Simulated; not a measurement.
Single-point calculation, with input and output: C26H16F6

System: C26H16F6, SMILES FC(F)(F)c1ccc(-c2ccc(-c3ccc(-c4ccc(C(F)(F)F)cc4)cc3)cc2)cc1.
Method: RKS LC-wPBE with omega 0.2 1/bohr/def2-SVP.

The geometry comes from this level: r2SCAN-D4/def2-SVP.

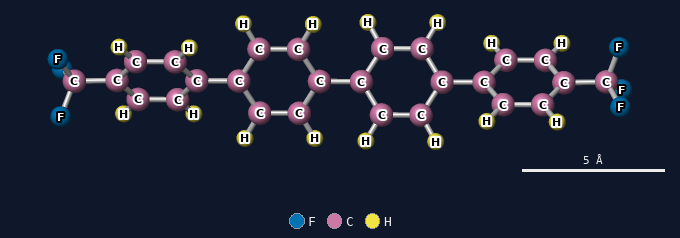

The input geometry (ball-and-stick view, seen on its broad side).

Input:
```yaml
crystal:
  periodic: [false, false, false]
  atoms:
    - {symbol: F, position_ang: [9.902273, -0.470244, 1.287257]}
    - {symbol: C, position_ang: [9.381412, -0.266142, 0.066240]}
    - {symbol: F, position_ang: [9.848591, -1.238469, -0.740688]}
    - {symbol: F, position_ang: [9.889289, 0.893087, -0.397284]}
    - {symbol: C, position_ang: [7.880173, -0.240778, 0.083045]}
    - {symbol: C, position_ang: [7.166473, -0.278976, 1.284379]}
    - {symbol: C, position_ang: [5.772479, -0.238132, 1.266150]}
    - {symbol: C, position_ang: [5.063507, -0.156334, 0.053154]}
    - {symbol: C, position_ang: [3.585659, -0.111293, 0.037344]}
    - {symbol: C, position_ang: [2.891372, 0.658709, -0.914884]}
    - {symbol: C, position_ang: [1.499784, 0.704893, -0.926710]}
    - {symbol: C, position_ang: [0.738549, -0.022636, 0.008179]}
    - {symbol: C, position_ang: [-0.738539, 0.023707, -0.006412]}
    - {symbol: C, position_ang: [-1.506521, -1.107863, 0.329049]}
    - {symbol: C, position_ang: [-2.898167, -1.065019, 0.312347]}
    - {symbol: C, position_ang: [-3.585621, 0.113773, -0.033390]}
    - {symbol: C, position_ang: [-5.063438, 0.160838, -0.046120]}
    - {symbol: C, position_ang: [-5.819737, -0.958795, -0.449299]}
    - {symbol: C, position_ang: [-7.210683, -0.916704, -0.462948]}
    - {symbol: C, position_ang: [-7.880018, 0.249840, -0.069134]}
    - {symbol: C, position_ang: [-9.381508, 0.259780, -0.077018]}
    - {symbol: F, position_ang: [-9.885663, 1.470831, 0.210941]}
    - {symbol: F, position_ang: [-9.885298, -0.608325, 0.822498]}
    - {symbol: F, position_ang: [-9.870128, -0.106737, -1.277785]}
    - {symbol: C, position_ang: [-7.148111, 1.370163, 0.334822]}
    - {symbol: C, position_ang: [-5.754207, 1.323235, 0.344180]}
    - {symbol: C, position_ang: [-2.818633, 1.246302, -0.366073]}
    - {symbol: C, position_ang: [-1.427046, 1.201220, -0.356133]}
    - {symbol: C, position_ang: [1.433815, -0.795821, 0.957746]}
    - {symbol: C, position_ang: [2.825476, -0.836515, 0.974229]}
    - {symbol: C, position_ang: [5.801604, -0.117764, -1.147603]}
    - {symbol: C, position_ang: [7.192540, -0.161038, -1.135434]}
    - {symbol: H, position_ang: [7.703994, -0.331846, 2.233999]}
    - {symbol: H, position_ang: [5.224187, -0.240924, 2.212310]}
    - {symbol: H, position_ang: [3.452753, 1.245817, -1.647390]}
    - {symbol: H, position_ang: [0.990551, 1.300821, -1.689384]}
    - {symbol: H, position_ang: [-1.002964, -2.043651, 0.587601]}
    - {symbol: H, position_ang: [-3.464661, -1.958254, 0.590981]}
    - {symbol: H, position_ang: [-5.305998, -1.863601, -0.785917]}
    - {symbol: H, position_ang: [-7.783658, -1.788465, -0.792429]}
    - {symbol: H, position_ang: [-7.671277, 2.275755, 0.650572]}
    - {symbol: H, position_ang: [-5.191263, 2.195476, 0.687910]}
    - {symbol: H, position_ang: [-3.322318, 2.173298, -0.654756]}
    - {symbol: H, position_ang: [-0.860582, 2.103199, -0.604493]}
    - {symbol: H, position_ang: [0.873025, -1.358394, 1.709511]}
    - {symbol: H, position_ang: [3.334263, -1.457310, 1.717272]}
    - {symbol: H, position_ang: [5.273185, -0.084925, -2.104478]}
    - {symbol: H, position_ang: [7.751095, -0.145803, -2.075951]}
basis:
  gaussian: {orbitals: def2-SVP, fitting: {mean_field: def2-universal-jkfit}, initial_orbitals: start.molden}
hamiltonian: {xc: {name: LC-wPBE, parameters: {omega: 0.2/bohr}}}
scf: {omitted_lower_state_checks: [starts]}
output: {orbitals: {seedname: orbitals}}
```

Hardware: 2 CPU threads, shared host.

Run as:
```bash
dft run in.yaml --threads 2 --pin off --events-out ev --progress --plain --max-ram 22528MiB --backend cuda --devices 0, --max-vram 18GiB
```

Output:
```
Functional definition: LC-wPBE
  name "LC-wPBE"
  cite "Vydrov & Scuseria, J. Chem. Phys. 125, 234109 (2006) doi:10.1063/1.2409292"
  cite "Heyd & Scuseria, J. Chem. Phys. 120, 7274 (2004) doi:10.1063/1.1668634"
  cite "Ernzerhof & Perdew, J. Chem. Phys. 109, 3313 (1998) doi:10.1063/1.476928"
  cite "Perdew, Burke & Ernzerhof, Phys. Rev. Lett. 77, 3865 (1996) doi:10.1103/PhysRevLett.77.3865"
  parent pbe
  parameter omega = 0.4/bohr
  exchange = pbe_x_sr(omega) + exact_x_lr(omega)
  correlation = pbe_c
  with omega = 0.2/bohr from the input
these checks for a lower state are left out or cut short: starts
2700 factors; integrals over basis functions are off by at most 1.9e-1 eV
2700 factors; integrals over basis functions are off by at most 2.5e-7 eV
mean field evaluation 1: about -43455.6910 eV, gradient 2.0e1 eV
mean field evaluation 2: about -43456.6449 eV, gradient 7.1e-1 eV
mean field evaluation 4: about -43456.7006 eV, gradient 1.6e-1 eV
mean field evaluation 8: about -43456.7007 eV, gradient 1.1e-5 eV
mean field -43456.70066194 eV, -1597.0042933165 hartree, gradient 1.1e-5 eV, S^2 0.000000; 0 other end points of the search recorded, 0 dependent functions left out
reference -43456.70066199 eV, -1597.0042933184 hartree; 113, 113 occupied and 415, 415 virtual orbitals, 2700 factors
Total energy: -43456.70066199 eV, -1597.0042933184 hartree
Checks for a lower state left out: starts
```

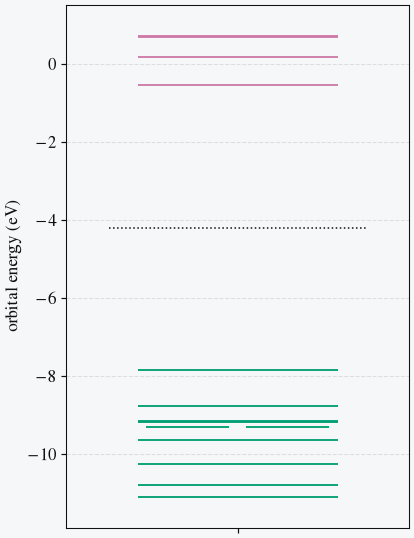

Orbital energies near the frontier; the dotted line parts filled from empty levels, and levels within 0.02 eV of each other stand side by side. Highest filled −7.86 eV, lowest empty −0.56 eV, 7.30 eV apart.

Summary:

- outcome: converged
- total energy: −43456.7007 eV
- SCF solution under orbital rotations: stable
- HOMO: −7.86 eV
- LUMO: −0.56 eV
- wall time: 6 s (CPU time 8.3 s)
- peak memory: 1.1 GiB

Hardware: one NVIDIA H100 GPU, with 2 threads of AMD EPYC 7R13. The machine and GPU were shared, and the program was a development build.
